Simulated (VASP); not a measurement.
# Band-edge properties of TlBr, part 5 of 7

Wanted: where the band edges of TlBr lie, how heavy the carriers are and how strain moves the gap. The start is a computed cell from the Materials Project.

VASP 6.6.1, plane waves and PAW; the level of theory is named at each step.

So far, least gap on mesh and path (eV): step 3 (bands on a dense mesh, LDA) 1.93; step 5 (bands with spin-orbit coupling, LDA, spin-orbit coupling) 1.75.

## Step 7: Dielectric tensor, Born charges and zone-centre modes (continued)

Level of this step: LDA; plane waves and PAW (Tl_d, Br) (VASP).

Born effective charge (e), principal values of the symmetric part by kind of site:

```
atom  atoms with these values    low  middle   high   mean
 Tl1                        1   1.90    1.90   1.90   1.90
 Br2                        1  -1.90   -1.90  -1.90  -1.90
```

In full for Tl1:

```
1.90 0.00 0.00
0.00 1.90 0.00
0.00 0.00 1.90
```

Infrared lines, with heights relative to the strongest:

```
position (cm⁻¹)  lines merged  squared mode dipole, relative
             40             3                            100
```

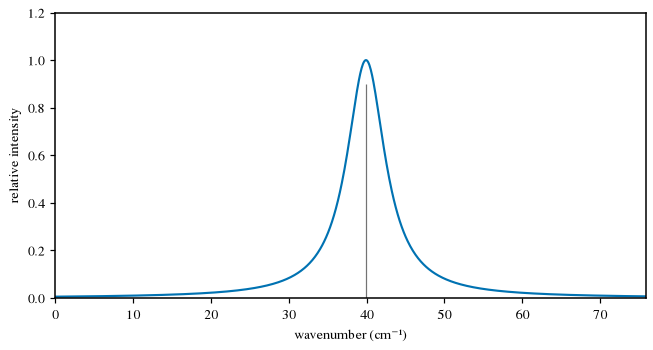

The infrared spectrum, broadened with Lorentzians of width 6 cm⁻¹; bars mark the lines.

Transverse limit, no LO-TO splitting. Modes at Γ, with each element's share of the kinetic energy:

```
mode  frequency (cm⁻¹)  symmetry      IR  Tl %  Br %
   1              -0.2  acoustic  2.1e-6    71    29
   2              -0.2  acoustic  2.1e-6    71    29
   3              -0.2  acoustic  2.1e-6    71    29
   4              39.9       T1u   0.063    29    71
   5              39.9       T1u   0.063    29    71
   6              39.9       T1u   0.063    29    71
```

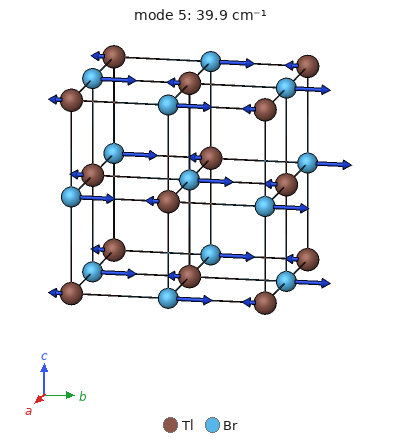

Displacement patterns of mode 5 at Γ; arrows are exaggerated. Some periodic images of atoms are drawn too.

## Step 8: Bands on the mesh of the strain series

The unstrained gap is taken on the mesh of the strained cells, so that mesh errors cancel.

The input, INCAR:

```
SYSTEM = TlBr
PREC = Accurate
ENCUT = 400
EDIFF = 1E-06
NELM = 100
ISMEAR = 0
SIGMA = 0.02
LREAL = .FALSE.
ALGO = Normal
GGA = CA
NBANDS = 22
LORBIT = 11
LWAVE = .FALSE.
LCHARG = .FALSE.
KPAR = 4
ISIF = 2
```

The input, POSCAR:

```
TlBr
1.0
    0.0000000000      3.3420420000      3.3420420000
    3.3420420000      0.0000000000      3.3420420000
    3.3420420000      3.3420420000      0.0000000000
Tl Br
1 1
Direct
    0.0000000000      0.0000000000      0.0000000000
    0.5000000000      0.5000000000      0.5000000000
```

The input, KPOINTS:

```
Automatic mesh
0
Gamma
8 8 8
0 0 0
```

The input, KPOINTS_OPT:

```
Line mode
16
Line-mode
Reciprocal
  0.00000000   0.00000000   0.00000000 GAMMA
  0.50000000   0.00000000   0.50000000 X

  0.50000000   0.00000000   0.50000000 X
  0.50000000   0.25000000   0.75000000 W

  0.50000000   0.25000000   0.75000000 W
  0.37500000   0.37500000   0.75000000 K

  0.37500000   0.37500000   0.75000000 K
  0.00000000   0.00000000   0.00000000 GAMMA

  0.00000000   0.00000000   0.00000000 GAMMA
  0.50000000   0.50000000   0.50000000 L

  0.50000000   0.50000000   0.50000000 L
  0.62500000   0.25000000   0.62500000 U

  0.62500000   0.25000000   0.62500000 U
  0.50000000   0.25000000   0.75000000 W

  0.50000000   0.25000000   0.75000000 W
  0.50000000   0.50000000   0.50000000 L

  0.50000000   0.50000000   0.50000000 L
  0.37500000   0.37500000   0.75000000 K

  0.62500000   0.25000000   0.62500000 U
  0.50000000   0.00000000   0.50000000 X
```

Potentials, in the order of the species: Tl_d and Br (LDA family, release 64).

On the command line:

```console
mpirun -np 4 vasp_std
```

The log of the run:

```text
[... set-up lines as in an earlier step ...]
 entering main loop
       N       E                     dE             d eps       ncg     rms          rms(c)
DAV:   1     0.874239047092E+02    0.87424E+02   -0.79482E+03  1308   0.623E+02
DAV:   2    -0.286123506837E+01   -0.90285E+02   -0.87375E+02  1544   0.169E+02
DAV:   3    -0.664181062055E+01   -0.37806E+01   -0.37631E+01  1596   0.293E+01
DAV:   4    -0.666986691517E+01   -0.28056E-01   -0.28054E-01  1408   0.299E+00
DAV:   5    -0.667022811398E+01   -0.36120E-03   -0.36120E-03  1598   0.337E-01    0.275E+00
DAV:   6    -0.647031329901E+01    0.19991E+00   -0.28608E-01  1396   0.208E+00    0.158E+00
DAV:   7    -0.645324498121E+01    0.17068E-01   -0.83241E-02  1504   0.937E-01    0.845E-01
DAV:   8    -0.645239753633E+01    0.84744E-03   -0.13935E-02  1450   0.546E-01    0.248E-01
DAV:   9    -0.645162280011E+01    0.77474E-03   -0.20804E-03  1402   0.186E-01    0.761E-02
DAV:  10    -0.645167580995E+01   -0.53010E-04   -0.17723E-04  1498   0.531E-02    0.977E-03
DAV:  11    -0.645167700896E+01   -0.11990E-05   -0.45529E-06  1492   0.907E-03    0.958E-03
DAV:  12    -0.645167727811E+01   -0.26914E-06   -0.72357E-07  1232   0.392E-03
   1 F= -.64516773E+01 E0= -.64516773E+01  d E =-.437507E-22
 Start KPOINTS_OPT (optional k-point list driver)
k-point batch [1-29\160]
       N       E                     dE             ncg
DAV:   1    -0.105659640845E+04   -0.12379E+05     1324
DAV:   2    -0.353194429063E+04   -0.24753E+04     1570
DAV:   3    -0.362901356542E+04   -0.97069E+02     1594
DAV:   4    -0.362974618395E+04   -0.73262E+00     1412
DAV:   5    -0.362975611065E+04   -0.99267E-02     1616
DAV:   6    -0.362975634117E+04   -0.23052E-03     1480
DAV:   7    -0.362975634805E+04   -0.68797E-05     1608
DAV:   8    -0.362975634822E+04   -0.16870E-06     1020
[...]
k-point batch [146-160\160]
       N       E                     dE             ncg
DAV:   1     0.629305280669E+04   -0.90818E+04      724
DAV:   2     0.511074161649E+04   -0.11823E+04      804
DAV:   3     0.506586527126E+04   -0.44876E+02      826
DAV:   4     0.506552889270E+04   -0.33638E+00      716
DAV:   5     0.506552424142E+04   -0.46513E-02      902
DAV:   6     0.506552414614E+04   -0.95278E-04      736
DAV:   7     0.506552414326E+04   -0.28781E-05      908
DAV:   8     0.506552414319E+04   -0.71864E-07      506
```

Wall time 38 s (4 MPI ranks of AMD EPYC 7R43, shared host); peak memory 0.62 GiB.

From OUTCAR (step 8):

```text
   k-points           NKPTS =     29   k-points in BZ     NKDIM =     29   number of bands    NBANDS=     22

   NELECT =      20.0000    total number of electrons

 E-fermi :   1.2518

 k-point     2 :       0.1250    0.0000    0.0000
  band No.  band energies     occupation
    ...
      6      -8.8505      2.00000
      7      -3.3498      2.00000
      8      -0.4563      2.00000
      9      -0.4563      2.00000
     10      -0.2450      2.00000
     11       6.0768      0.00000
     12       6.6860      0.00000
     13       6.6860      0.00000
     14       8.8577      0.00000
     15       9.3726      0.00000
    ...

  Total       -1.1048531     -1.1048531     -1.1048531      0.0000000      0.0000000      0.0000000
  in kB      -23.7109748    -23.7109748    -23.7109748      0.0000000      0.0000000      0.0000000
  external PRESSURE =     -23.7109748 kB  Pullay stress =       0.0000000 kB

 POSITION                                       TOTAL-FORCE (eV/Angst)
 -----------------------------------------------------------------------------------
      0.00000      0.00000      0.00000        -0.000000      0.000000      0.000000
      3.34204      3.34204      3.34204         0.000000     -0.000000     -0.000000
 -----------------------------------------------------------------------------------
    total drift:                                0.000000     -0.000000     -0.000000

  FREE ENERGIE OF THE ION-ELECTRON SYSTEM (eV)
  ---------------------------------------------------
  free  energy   TOTEN  =        -6.4516772781 eV

  energy  without entropy=       -6.4516772781  energy(sigma->0) =       -6.45167728

[... 10 parts as in an earlier step ...]

[... 6 further parts left out ...]
```

This step gave:

| Property | Result |
| --- | --- |
| SCF cycles | 12 |
| bands | 22 |
| irreducible k-points | 29 |
| free energy (TOTEN) | -6.452 eV |
| Fermi energy | 1.252 eV |
| pressure | -2.371 GPa |
| least gap on mesh and path | 1.930 eV |
| least direct gap on mesh and path | 1.930 eV |

The electronic bands at the labelled points (eV, zero at the valence-band top; v1 is the highest filled band, c1 the lowest empty one):

```
    point     v4     v3     v2     v1    c1    c2    c3    c4
        Γ  -4.30  -1.60  -1.60  -1.60  6.02  6.02  6.02  7.96
        X  -3.97  -3.01  -2.15  -2.15  5.03  5.62  5.78  5.78
        W  -4.45  -2.60  -2.60  -0.83  3.70  4.86  4.86  8.76
        K  -4.51  -2.78  -1.89  -1.36  3.95  4.89  4.98  7.24
        Γ  -4.30  -1.60  -1.60  -1.60  6.02  6.02  6.02  7.96
        L  -5.21  -1.44  -1.44   0.00  1.93  3.99  3.99  8.62
        U  -4.51  -2.78  -1.89  -1.36  3.95  4.89  4.98  7.24
        W  -4.45  -2.60  -2.60  -0.83  3.70  4.86  4.86  8.76
        L  -5.21  -1.44  -1.44   0.00  1.93  3.99  3.99  8.62
        K  -4.51  -2.78  -1.89  -1.36  3.95  4.89  4.98  7.24
jump to U  -4.51  -2.78  -1.89  -1.36  3.95  4.89  4.98  7.24
        X  -3.97  -3.01  -2.15  -2.15  5.03  5.62  5.78  5.78
```

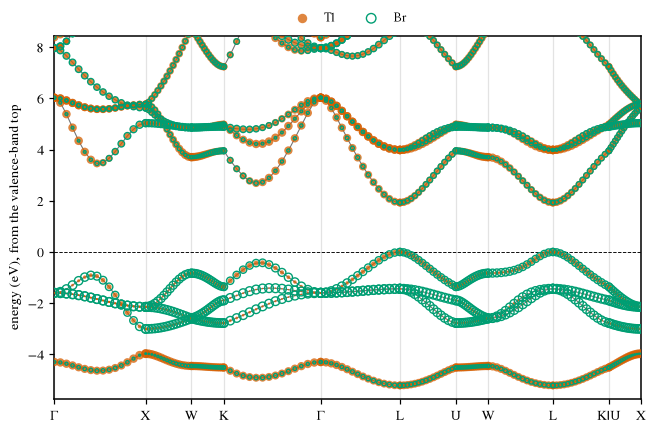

Electronic bands along the path; dots are coloured as in the legend, and their area grows with the weight.

The path shows a direct gap of 1.93 eV (valence top at L, conduction bottom at L).

## Step 9: Strained cell, atoms relaxed, strain hydrostatic -0.5 %

Strain can move atoms inside the cell where symmetry leaves them free, so a relaxation comes before the gap is read.

Edit INCAR of step 8 so:

```diff
@@ -10,3 +10,3 @@
 GGA = CA
-NBANDS = 22
+NBANDS = 16
 LORBIT = 11
@@ -15,2 +15,5 @@
 KPAR = 4
+IBRION = 2
+NSW = 30
 ISIF = 2
+EDIFFG = -0.003
```

The input, POSCAR:

```
TlBr
1.0
    0.0000000000      3.3253317900      3.3253317900
    3.3253317900      0.0000000000      3.3253317900
    3.3253317900      3.3253317900      0.0000000000
Tl Br
1 1
Direct
    0.0000000000      0.0000000000      0.0000000000
    0.5000000000      0.5000000000      0.5000000000
```

KPOINTS is that of step 8.

On the command line:

```console
mpirun -np 4 vasp_std
```

The log of the run:

```text
[... set-up lines as in an earlier step ...]
 entering main loop
       N       E                     dE             d eps       ncg     rms          rms(c)
DAV:   1     0.823431314543E+02    0.82343E+02   -0.83899E+03   984   0.855E+02
DAV:   2    -0.329596295474E+01   -0.85639E+02   -0.83411E+02  1152   0.198E+02
DAV:   3    -0.665426674125E+01   -0.33583E+01   -0.33518E+01  1096   0.354E+01
DAV:   4    -0.667609549759E+01   -0.21829E-01   -0.21828E-01  1280   0.332E+00
DAV:   5    -0.667633217746E+01   -0.23668E-03   -0.23668E-03  1120   0.326E-01    0.284E+00
DAV:   6    -0.648475277675E+01    0.19158E+00   -0.38819E-01  1048   0.282E+00    0.169E+00
DAV:   7    -0.646804044880E+01    0.16712E-01   -0.90277E-02  1096   0.123E+00    0.825E-01
DAV:   8    -0.646718305101E+01    0.85740E-03   -0.11125E-02  1144   0.664E-01    0.149E-01
DAV:   9    -0.646689322194E+01    0.28983E-03   -0.15278E-03  1104   0.198E-01    0.573E-02
DAV:  10    -0.646693966092E+01   -0.46439E-04   -0.10832E-04  1104   0.558E-02    0.999E-03
DAV:  11    -0.646694201503E+01   -0.23541E-05   -0.40750E-06  1280   0.108E-02    0.787E-03
DAV:  12    -0.646694203718E+01   -0.22147E-07   -0.11654E-06   848   0.827E-03
   1 F= -.64669420E+01 E0= -.64669420E+01  d E =-.646694E+01
 curvature:   0.00 expect dE= 0.000E+00 dE for cont linesearch  0.000E+00
 trial: gam= 0.00000 g(F)=  0.209E-63 g(S)=  0.000E+00 ort = 0.000E+00 (trialstep = 0.100E+01)
 search vector abs. value=  0.100E-09
 reached required accuracy - stopping structural energy minimisation
```

Wall time 8.4 s (4 MPI ranks); peak memory 0.53 GiB; 30 s of CPU time.

Parts of OUTCAR (step 9):

```text
   ENCUT  =  400.0 eV  29.40 Ry    5.42 a.u.   7.67  7.67  7.67*2*pi/ulx,y,z

   NELECT =      20.0000    total number of electrons

 E-fermi :   1.4182

 k-point     1 :       0.0000    0.0000    0.0000
  band No.  band energies     occupation
    ...
      6      -8.7292      2.00000
      7      -3.0571      2.00000
      8      -0.3975      2.00000
      9      -0.3975      2.00000
     10      -0.3975      2.00000
     11       7.3207      0.00000
     12       7.3207      0.00000
     13       7.3207      0.00000
     14       9.2075      0.00000
     15       9.2075      0.00000
    ...

  Total       -0.9891698     -0.9891698     -0.9891698      0.0000000      0.0000000     -0.0000000
  in kB      -21.5499603    -21.5499603    -21.5499603      0.0000000      0.0000000     -0.0000000
  external PRESSURE =     -21.5499603 kB  Pullay stress =       0.0000000 kB

 POSITION                                       TOTAL-FORCE (eV/Angst)
 -----------------------------------------------------------------------------------
      0.00000      0.00000      0.00000         0.000000      0.000000     -0.000000
      3.32533      3.32533      3.32533        -0.000000     -0.000000      0.000000
 -----------------------------------------------------------------------------------
    total drift:                                0.000000     -0.000000     -0.000000

  FREE ENERGIE OF THE ION-ELECTRON SYSTEM (eV)
  ---------------------------------------------------
  free  energy   TOTEN  =        -6.4669420372 eV

  energy  without entropy=       -6.4669420372  energy(sigma->0) =       -6.46694204

[... 5 parts as in an earlier step ...]

[... 12 further parts left out ...]
```

CONTCAR:

```
TlBr
   1.00000000000000
     0.0000000000000000    3.3253317899999999    3.3253317899999999
     3.3253317899999999    0.0000000000000000    3.3253317899999999
     3.3253317899999999    3.3253317899999999    0.0000000000000000
  Tl              Br
     1     1
Direct
     0.0000000000000000    0.0000000000000000    0.0000000000000000
     0.5000000000000000    0.5000000000000000    0.5000000000000000
```

The forces vanish from the start, and no atom moves.

This step gave:

```
bands                          : 16
free energy (TOTEN)            : -6.467 eV
Fermi energy                   : 1.418 eV
pressure                       : -2.155 GPa
gap on the k-mesh              : 1.878 eV
least direct gap on the k-mesh : 1.878 eV
```

## Step 10: Bands of the strained cell, strain hydrostatic -0.5 %

The gap is read at the strained, relaxed geometry.

Edit INCAR of step 9 so:

```diff
@@ -10,3 +10,3 @@
 GGA = CA
-NBANDS = 16
+NBANDS = 22
 LORBIT = 11
@@ -15,5 +15,2 @@
 KPAR = 4
-IBRION = 2
-NSW = 30
 ISIF = 2
-EDIFFG = -0.003
```

POSCAR is that of step 9.

KPOINTS is that of step 9.

KPOINTS_OPT is that of step 8.

On the command line:

```console
mpirun -np 4 vasp_std
```

The log of the run:

```text
[... set-up lines as in an earlier step ...]
 entering main loop
       N       E                     dE             d eps       ncg     rms          rms(c)
DAV:   1     0.832331991515E+02    0.83233E+02   -0.79449E+03  1332   0.621E+02
DAV:   2    -0.309279122734E+01   -0.86326E+02   -0.83289E+02  1522   0.167E+02
DAV:   3    -0.665083758200E+01   -0.35580E+01   -0.35436E+01  1576   0.285E+01
DAV:   4    -0.667600631545E+01   -0.25169E-01   -0.25167E-01  1450   0.284E+00
DAV:   5    -0.667633022406E+01   -0.32391E-03   -0.32391E-03  1576   0.317E-01    0.284E+00
DAV:   6    -0.648450880447E+01    0.19182E+00   -0.27408E-01  1408   0.205E+00    0.164E+00
DAV:   7    -0.646839009633E+01    0.16119E-01   -0.79905E-02  1480   0.926E-01    0.856E-01
DAV:   8    -0.646759453954E+01    0.79556E-03   -0.13044E-02  1468   0.531E-01    0.238E-01
DAV:   9    -0.646688934442E+01    0.70520E-03   -0.19203E-03  1444   0.181E-01    0.713E-02
DAV:  10    -0.646694068735E+01   -0.51343E-04   -0.15926E-04  1516   0.503E-02    0.871E-03
DAV:  11    -0.646694179420E+01   -0.11068E-05   -0.50231E-06  1498   0.889E-03    0.883E-03
DAV:  12    -0.646694207255E+01   -0.27835E-06   -0.82217E-07  1276   0.412E-03
   1 F= -.64669421E+01 E0= -.64669421E+01  d E =-.627959E-25
 Start KPOINTS_OPT (optional k-point list driver)
k-point batch [1-29\160]
       N       E                     dE             ncg
DAV:   1    -0.993339892481E+03   -0.12123E+05     1340
DAV:   2    -0.347554343690E+04   -0.24822E+04     1560
DAV:   3    -0.357031469263E+04   -0.94771E+02     1610
DAV:   4    -0.357099896767E+04   -0.68428E+00     1408
DAV:   5    -0.357100821092E+04   -0.92433E-02     1648
DAV:   6    -0.357100840449E+04   -0.19357E-03     1478
DAV:   7    -0.357100841006E+04   -0.55659E-05     1588
DAV:   8    -0.357100841022E+04   -0.15924E-06     1040
[...]
k-point batch [146-160\160]
       N       E                     dE             ncg
DAV:   1     0.653051218078E+04   -0.87231E+04      692
DAV:   2     0.526606911669E+04   -0.12644E+04      842
DAV:   3     0.522117767160E+04   -0.44891E+02      816
DAV:   4     0.522083389205E+04   -0.34378E+00      726
DAV:   5     0.522082868492E+04   -0.52071E-02      882
DAV:   6     0.522082858674E+04   -0.98179E-04      750
DAV:   7     0.522082858385E+04   -0.28926E-05      904
DAV:   8     0.522082858378E+04   -0.67944E-07      522
```

Elapsed: 38 s, on 4 MPI ranks; peak memory 0.62 GiB.

Parts of OUTCAR (step 10):

```text
   NELECT =      20.0000    total number of electrons

 E-fermi :   1.4145

 k-point     1 :       0.0000    0.0000    0.0000
  band No.  band energies     occupation
    ...
      6      -8.7293      2.00000
      7      -3.0572      2.00000
      8      -0.3975      2.00000
      9      -0.3975      2.00000
     10      -0.3975      2.00000
     11       7.3207      0.00000
     12       7.3207      0.00000
     13       7.3207      0.00000
     14       9.2075      0.00000
     15       9.2075      0.00000
    ...

  Total       -0.9887255     -0.9887255     -0.9887255      0.0000000      0.0000000      0.0000000
  in kB      -21.5402813    -21.5402813    -21.5402813      0.0000000      0.0000000      0.0000000
  external PRESSURE =     -21.5402813 kB  Pullay stress =       0.0000000 kB

 POSITION                                       TOTAL-FORCE (eV/Angst)
 -----------------------------------------------------------------------------------
      0.00000      0.00000      0.00000         0.000000     -0.000000      0.000000
      3.32533      3.32533      3.32533        -0.000000      0.000000     -0.000000
 -----------------------------------------------------------------------------------
    total drift:                                0.000000     -0.000000     -0.000000

  FREE ENERGIE OF THE ION-ELECTRON SYSTEM (eV)
  ---------------------------------------------------
  free  energy   TOTEN  =        -6.4669420725 eV

  energy  without entropy=       -6.4669420725  energy(sigma->0) =       -6.46694207

[... 9 parts as in an earlier step ...]

[... 8 further parts left out ...]
```

Numbers from this step:

```
bands                             : 22
Fermi energy                      : 1.415 eV
pressure                          : -2.154 GPa
least gap on mesh and path        : 1.878 eV
least direct gap on mesh and path : 1.878 eV
```

The electronic bands at the labelled points (eV, zero at the valence-band top; v1 is the highest filled band, c1 the lowest empty one):

```
    point     v4     v3     v2     v1    c1    c2    c3    c4
        Γ  -4.33  -1.67  -1.67  -1.67  6.05  6.05  6.05  7.93
        X  -4.01  -3.12  -2.23  -2.23  5.05  5.57  5.80  5.80
        W  -4.51  -2.69  -2.69  -0.86  3.68  4.86  4.86  8.75
        K  -4.58  -2.88  -1.97  -1.41  3.94  4.90  4.98  7.22
        Γ  -4.33  -1.67  -1.67  -1.67  6.05  6.05  6.05  7.93
        L  -5.30  -1.50  -1.50   0.00  1.88  3.95  3.95  8.62
        U  -4.58  -2.88  -1.97  -1.41  3.94  4.90  4.98  7.22
        W  -4.51  -2.69  -2.69  -0.86  3.68  4.86  4.86  8.75
        L  -5.30  -1.50  -1.50   0.00  1.88  3.95  3.95  8.62
        K  -4.58  -2.88  -1.97  -1.41  3.94  4.90  4.98  7.22
jump to U  -4.58  -2.88  -1.97  -1.41  3.94  4.90  4.98  7.22
        X  -4.01  -3.12  -2.23  -2.23  5.05  5.57  5.80  5.80
```

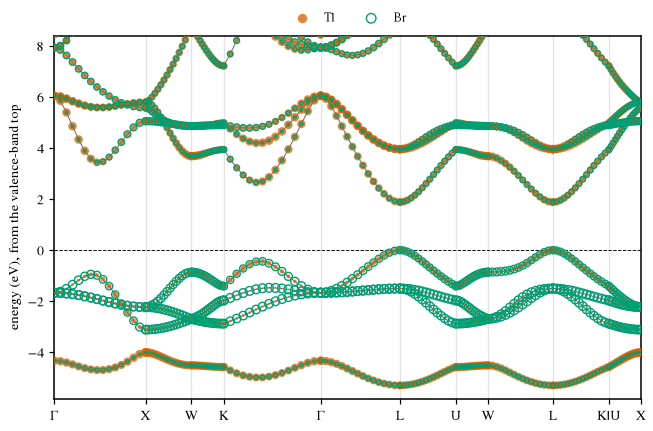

Electronic bands along the path; dots are coloured as in the legend, and their area grows with the weight.

Between step 8 and this run (strain hydrostatic -0.5 %) the value for the least gap on mesh and path moves from 1.93 eV to 1.88 eV.

[end of part 5 of 7]

[Lines on the potential files, build, host, timing and source positions are cut from VASP's logs without a mark.]

[Logs are printed without paths, hosts, clocks, repeated set-up lines and the standing remarks that a program may print on its own settings, such as how far it seeks lower states.]

[Hosts, paths, dates, database ids (printed as entryN), source tags and the programs' standing remarks are cut or masked in the printed files.]

[In band tables of VASP the shares of atoms and orbitals are scaled to a sum of 1 inside the atoms' spheres.]
